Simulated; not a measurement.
# AlAs (F-43m): G0W0 under other settings

A base run on AlAs (F-43m), then changed inputs.

Calculated with an electronic-structure code; G0W0 on PBE, plane waves, PAW; PAW set soft_1.

## (1) Starting point

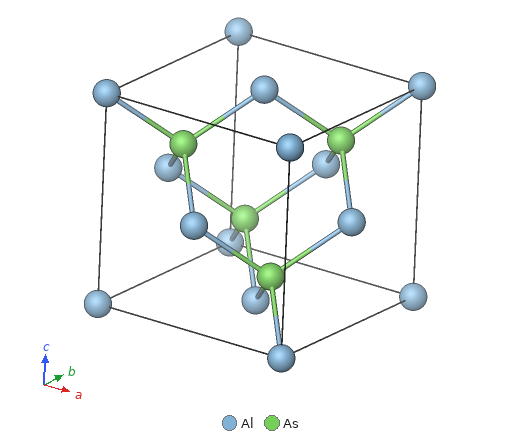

The starting structure, seen from a free direction (aluminium light blue, arsenic green). This picture shows the conventional cell, with its axes. Bonds to atoms that aren't drawn are left out. Some periodic images of atoms are drawn too.

The cell and positions come from the Crystallography Open Database and are kept as given unless a step says otherwise.

## (2) The base run: 6×6×6 mesh, 47 empty bands, screening to 60 eV, PAW set soft_1 files

Now the one-shot GW correction: screening in the RPA, then the self-energy of the levels asked for. This step takes PAW set soft_1 files.

Contents of input.yaml:

```yaml
crystal:
  lattice:
    - [0.0, 2.8304, 2.8304]
    - [2.8304, 0.0, 2.8304]
    - [2.8304, 2.8304, 0.0]
  atoms:
    - { symbol: Al, position: [0.0, 0.0, 0.0] }
    - { symbol: As, position: [0.25, 0.25, 0.25] }
kpoints:
  mp_grid: { grid: [6, 6, 6] }
hamiltonian:
  xc: pbe
  pseudopotentials: { kind: paw, paw: { folder: soft_1 } }
scf:
  occupations: { method: fixed }
gw:
  n_empty_bands: 47
  ecut_chi: 60
  qp_bands: [v2, c2]
  qp_kpoints: band_edges
  screening: { model: contour_deformation }
```

The run is started by

```console
dft run input.yaml --threads 3 --pin off --max-ram 92160MiB --backend cuda --events-out ev --progress --plain --runs-dir out --devices 1 --max-vram 13GiB
```

Numbers of over 12 decimals in the logs are rounded to 6 here.

The program printed:

```text
GPUs: using 1 of 1 available (devices: 1).
Engine: dft, x86_64-unknown-linux-gnu
Pseudopotentials: kind: paw
Pseudopotential: Al, paw, valence charge 3, recommended cutoff 420 eV (normal), soft_1/Al.paw
Pseudopotential: As, paw, valence charge 15, recommended cutoff 420 eV (normal), soft_1/As.paw
Functional definition: PBE
  parameter kappa = 0.804
  parameter beta = 0.066725
  exchange = pbe_x(kappa = kappa, mu = beta*pi^2/3)
  correlation = pbe_c(beta = beta)
device memory: the entry about to start is reckoned to put 0.5 GiB on a device that reports 44.8 GiB free (of which the cap on the GPU budget leaves the run 13.0 GiB)
GPU FFT provider: cuFFT
GPU libraries: cuBLAS 13.8.2, cuFFT 12.4.0, cuSOLVER 12.3.4
Crystal: 2 atoms, lattice volume = 45.350 Å³
Basis set: ecut = 420 eV, 893 PW (Γ)
Bands: 13, of which v1, the nominal top of the filled ones, is band 9 counted from 1 (8 counted from 0)
Symmetry: 24 space group operations
Space group: F-43m (ITA 216), of the structure as read, at distance tolerance 3.6e-5 Å
k-points: 16 of 216 (time reversal used)
Non-local potential: Al, projectors of the file, l = 0: 2, l = 1: 2, l = 2: 1
Non-local potential: As, projectors of the file, l = 0: 2, l = 1: 2, l = 2: 3, l = 3: 1
PAW form: soft (Blöchl's): semilocal exchange-correlation on the pseudo side does not see the compensation charge
PAW one-centre angular grid: Al, 110 points (default); XC on 64 Gauss nodes
PAW one-centre angular grid: As, 590 points (default); XC on 64 Gauss nodes
Initial density: superposition of atomic densities (chi_scale 0.1, normalization cell, long waves kept (reshape's long-wave potential 0.00 eV rms))
Initial wavefunctions: pseudopotential atomic-orbital guess
GPU buffer pool allocated for 19683 grid points (all kernels)
GPU transforms: local potential and band sums: pruned to the plane-wave sphere, on 25×27×27
Functional: x = pbe(κ = 0.804, μ = 0.219515), c = pbe(β = 0.066725)
SCF iter   1: F=—  HF=-5394.730708 eV  |F-HF|=—  |Δ(HF+E_count)|=         —  Δρ=3.67e-2  dr2=6.87e-1  ethr=3.10e-3  ⟨swp⟩=4.0  Hψ=1075  notcnv=0  defer=24
preconditioner: auto → none  [insulator: Δε(μ)=1.808 eV  Ē_g=10.100 eV  n_scr=14 (ndim 8)  ℏωp=15.6 eV  f_vac=0.000  ε∞_Penn≈3.4]
SCF iter   2: F=—  HF=-5394.611257 eV  |F-HF|=—  |Δ(HF+E_count)|=   1.19e-1  Δρ=1.68e-2  dr2=9.56e-2  ethr=3.10e-3  ⟨swp⟩=2.1  Hψ=382  notcnv=0  defer=25
SCF iter   3: F=—  HF=-5394.602256 eV  |F-HF|=—  |Δ(HF+E_count)|=   9.00e-3  Δρ=4.20e-3  dr2=9.15e-3  ethr=5.31e-4  ⟨swp⟩=3.0  Hψ=390  notcnv=0  defer=26
SCF iter   4: F=—  HF=-5394.599574 eV  |F-HF|=—  |Δ(HF+E_count)|=   2.68e-3  Δρ=8.35e-4  dr2=1.65e-4  ethr=5.08e-5  ⟨swp⟩=2.0  Hψ=389  notcnv=0  defer=27
[...]
Fermi energy:    6.114961 eV
--- Per-component energies (eV) ---
  E_band       = -270.862651
  E_kinetic    = 121.029889
  E_local      = -2380.035470  (includes V_loc(G=0)·N_el)
  E_nonlocal   = -383.160172
  E_hartree    = 1295.267474
  E_xc         = -108.382181
  E_vxc        = -103.297438  (∫ρ·V_xc dr)
  E_paw        = -2482.983106  (= ΣΔE_a)
  E_vpaw       = -115.932888  (= ΣTr[D̂ρ^β])
  E_aug_tail   = -0.000005  (compensation charges beyond the density's cutoff)
  E_ewald      = -1456.336059
  E_smearing   = -0.000000  (= −TS)
  E_closure    = 0.000000  (closes the sum)
  Σ components = -5394.599630   (vs F -5394.599630, Δ=0.00e0)
--- Band table (eV; the first three rows and the last of 16) ---
  k-point 0: bands = [... 5 lower, -5.7466, 6.1150, 6.1150, 6.1150, 8.1705, 10.4150, 10.4150, 10.4150]
  k-point 1: bands = [... 5 lower, -5.4790, 4.0229, 5.8533, 5.8533, 8.9453, 10.8499, 10.8499, 11.3152]
  k-point 2: bands = [... 5 lower, -4.8022, 1.6315, 5.4545, 5.4545, 8.4900, 10.9857, 10.9857, 13.6177]
  k-point 15: bands = [... 5 lower, -3.7596, 0.9326, 3.1876, 3.4353, 9.2899, 10.2371, 13.2428, 13.9531]
--- G₀W₀: contour deformation, 6 samples at zero and on the imaginary axis and 2 off it, 216 q-points, 47 empty bands' worth ---
  eigenvalues of the whole cell's RPA ε∞ on this k-mesh (on a slab, of 1 + 4πα/V) = 10.1269, 10.1269, 10.1269; static W/v taken at q = 0 is 0.098747
  gw.qp_kpoints: band_edges: 9 of 16 stored k-points solved, in 1 pass; an edge of the gap read off the rows below is read off those points alone
    valence top: of the k-points left out ik 7 came nearest to being solved in a further pass, in band 9 (counted from 1, as in the quasiparticle table): it holds the edge there only if its correction is more favourable than any solved in that band by at least 0.877 eV; those differ by 0.188 eV
    conduction bottom: of the k-points left out ik 10 came nearest to being solved in a further pass, in band 10 (counted from 1, as in the quasiparticle table): it holds the edge there only if its correction is more favourable than any solved in that band by at least 0.657 eV; those differ by 0.518 eV
    ik  band        ε_KS         Σx   Σc(E_QP)       V_xc       Z   E_QP_lin       E_QP  E_QP is
     0     8      6.1150   -15.7604     1.5576   -13.9383  0.7728     5.8497     5.8504  root
     0     9      6.1150   -15.7604     1.5576   -13.9383  0.7728     5.8497     5.8504  root
     0    10      8.1705    -9.6608    -3.5559   -13.8774  0.7843     8.8361     8.8311  root
     0    11     10.4150    -6.6754    -4.1238   -11.2063  0.7650    10.8248    10.8220  root
     1     8      5.8533   -15.6525     1.6148   -13.7492  0.7705     5.5639     5.5649  root
     1     9      5.8533   -15.6525     1.6148   -13.7492  0.7705     5.5639     5.5649  root
     1    10      8.9453    -8.5108    -3.6988   -12.7489  0.7790     9.4883     9.4846  root
     1    11     10.8499    -6.6583    -4.2571   -11.3340  0.7588    11.2718    11.2686  root
[...]
12     8      3.9487   -15.3626     2.2928   -12.6169  0.7476     3.4921     3.4958  root
    12     9      3.9487   -15.3626     2.2928   -12.6169  0.7476     3.4921     3.4958  root
    12    10      7.5569    -5.5225    -3.4650    -9.1299  0.7898     7.6995     7.6992  root
    12    11      8.4168    -6.5275    -3.5251   -10.3137  0.7868     8.6787     8.6779  root
[key lines of the parts left out:]
SCF converged after 7 iterations
Free energy (F): -5394.599630 eV
```

Wall time 20 s (1 × NVIDIA H100 80GB HBM3 (shared by 6 runs) with 3 threads of AMD EPYC 7R13 (Zen 3), shared host); peak memory 0.99 GiB.

This step gave:

| Property | Result |
| --- | --- |
| bands summed | 56 |
| RPA ε∞ on this mesh (eigenvalues) | 10.13, 10.13, 10.13 |
| plane waves in the screening matrix | 59 |
| q-points in the mesh | 216 |
| G0W0 gap on the mesh | 1.849 eV |
| k of the valence top | 0, 0, 0 |
| k of the conduction bottom | 0, -0.5, -0.5 |
| starting gap on the mesh | 1.442 eV |
| Z at the valence top | 0.7728 |
| Z at the conduction bottom | 0.7898 |
| least direct G0W0 gap on the computed points | 2.981 eV |

The gap on the mesh goes from 1.44 eV to 1.85 eV, a correction of +0.41 eV. Between the two edge states, bare exchange in place of the xc potential would open the gap by 5.43 eV, and correlation takes back 5.02 eV.

## (3) Variant: fewer bands

Changes to input.yaml since step 2:

```diff
@@ -9,3 +9,3 @@
 kpoints:
-  mp_grid: { grid: [6, 6, 6] }
+  mp_grid: { grid: [4, 4, 4] }
 hamiltonian:
@@ -16,3 +16,3 @@
 gw:
-  n_empty_bands: 47
+  n_empty_bands: 20
   ecut_chi: 60
```

The program printed:

```text
GPUs: using 1 of 1 available (devices: 1).
[...]
GPU FFT provider: cuFFT
GPU libraries: cuBLAS 13.8.2, cuFFT 12.4.0, cuSOLVER 12.3.4
Crystal: 2 atoms, lattice volume = 45.350 Å³
Basis set: ecut = 420 eV, 893 PW (Γ)
Bands: 13, of which v1, the nominal top of the filled ones, is band 9 counted from 1 (8 counted from 0)
[... 1 set-up line as in the run before ...]
[...]
k-points: 8 of 64 (time reversal used)
[...]
GPU buffer pool allocated for 19683 grid points (all kernels)
[...]
SCF iter   1: F=—  HF=-5394.641825 eV  |F-HF|=—  |Δ(HF+E_count)|=         —  Δρ=3.79e-2  dr2=7.48e-1  ethr=3.10e-3  ⟨swp⟩=4.4  Hψ=530  notcnv=0  defer=12
[...]
SCF iter   7: F=-5394.495118 eV  HF=-5394.495118 eV  |F-HF|=1.27e-9  |Δ(HF+E_count)|=   2.49e-7  Δρ=1.66e-6  dr2=1.59e-9  ethr=5.56e-10  ⟨swp⟩=4.6  Hψ=473  notcnv=0
SCF 1 converged in 7 iterations: F = -5394.495118 eV  dr2 = 1.59e-9
[...]
NSCF: frozen V_eff on 8 k-points
[...]
G₀W₀ screening: q 1/8
[... further progress lines ...]
[...]
SCF converged after 7 iterations
Free energy (F): -5394.495118 eV
[...]
Internal energy: -5394.495118 eV  (E = F + TS)
E sigma→0 (E₀):  -5394.495118 eV
Fermi energy:    6.149239 eV
[...]
--- Band table (eV; the first three rows and the last of 8) ---
  k-point 0: bands = [... 5 lower, -5.7126, 6.1492, 6.1492, 6.1492, 8.1991, 10.4253, 10.4253, 10.4253]
  k-point 1: bands = [... 5 lower, -5.1349, 2.7612, 5.6700, 5.6700, 8.7571, 11.0479, 11.0479, 12.5997]
  k-point 2: bands = [... 5 lower, -4.2908, 0.5743, 5.3241, 5.3241, 8.2823, 10.8145, 10.8145, 13.8912]
  k-point 7: bands = [... 5 lower, -3.7075, 1.0546, 2.9705, 3.3229, 10.4642, 11.7859, 11.8398, 12.1983]
[...]
bands read: the sum over 29 bands ends inside a degenerate multiplet in 2 slots, whose members it reads at an even weight; the widest, k=0: bands 29 to 31 (counted from 1) at 1/3 each
[...]
0     8      6.1492   -15.9820     2.0993   -13.9400  0.7757     6.2065     6.2065  root
     0     9      6.1492   -15.9820     2.0993   -13.9400  0.7757     6.2065     6.2065  root
     0    10      8.1991    -9.3900    -3.5606   -13.8754  0.7841     9.1356     9.1239  root
     0    11     10.4253    -6.5894    -3.9244   -11.1964  0.7676    11.1166    11.1079  root
     1     8      5.6700   -15.8098     2.1754   -13.6355  0.7714     5.6711     5.6711  root
     1     9      5.6700   -15.8098     2.1754   -13.6355  0.7714     5.6711     5.6711  root
     1    10      8.7571    -7.8597    -3.5995   -12.2037  0.7816     9.5093     9.5015  root
     1    11     11.0479    -6.3397    -4.0787   -11.1055  0.7600    11.7427    11.7350  root
[...]
6     8      3.9746   -15.4786     2.6788   -12.6101  0.7508     3.7843     3.7848  root
     6     9      3.9746   -15.4786     2.6788   -12.6101  0.7508     3.7843     3.7848  root
     6    10      7.5705    -5.3767    -3.3760    -9.1070  0.7912     7.9262     7.9248  root
     6    11      8.4336    -6.3917    -3.3892   -10.2951  0.7888     8.9510     8.9478  root
```

Elapsed: 4.6 s, on 1 × NVIDIA H100 80GB HBM3 (shared by 6 runs) with 3 threads; peak memory 0.99 GiB.

Against the base:

| setting | base | variant |
| --- | --- | --- |
| mesh | 6×6×6 | 4×4×4 |
| empty bands | 47 | 20 |

| quantity | variant | base |
| --- | --- | --- |
| starting gap on the mesh | 1.421 | 1.442 |
| G0W0 gap on the mesh | 1.718 | 1.849 |
| least direct G0W0 gap on the computed points | 2.917 | 2.981 |
| Z at the valence top | 0.776 | 0.773 |
| Z at the conduction bottom | 0.791 | 0.790 |

## (4) What came out

```json
{
 "base": "1.85 eV, 20 s",
 "fewer bands": "1.72 eV, 4.6 s"
}
```

What this shows: Fewer bands: the gap moves by −0.13 eV and the time by a factor of 0.24; such settings are too crude to quote. The variant differs from the base in mesh and empty bands together, so the change can't be laid to one of them. All runs here use a coarse mesh and modest cutoffs; they test settings and are not final values. The many-body steps are scalar-relativistic: spin-orbit coupling is not in them.

[Paths, hosts, dates, memory and timing lines, banners, echoed tables and standing remarks are left out of the program output.]

[Logs are printed without paths, hosts, clocks, repeated set-up lines and the standing remarks that a program may print on its own settings, such as how far it seeks lower states.]

[Runs of the session that timed out or met a known fault of the program may be left out.]

[Cells called generated may have been cut or substituted from an entry of the Crystallography Open Database or the Materials Project.]

[Hosts, paths, dates, database ids (printed as entryN), source tags and the programs' standing remarks are cut or masked in the printed files.]
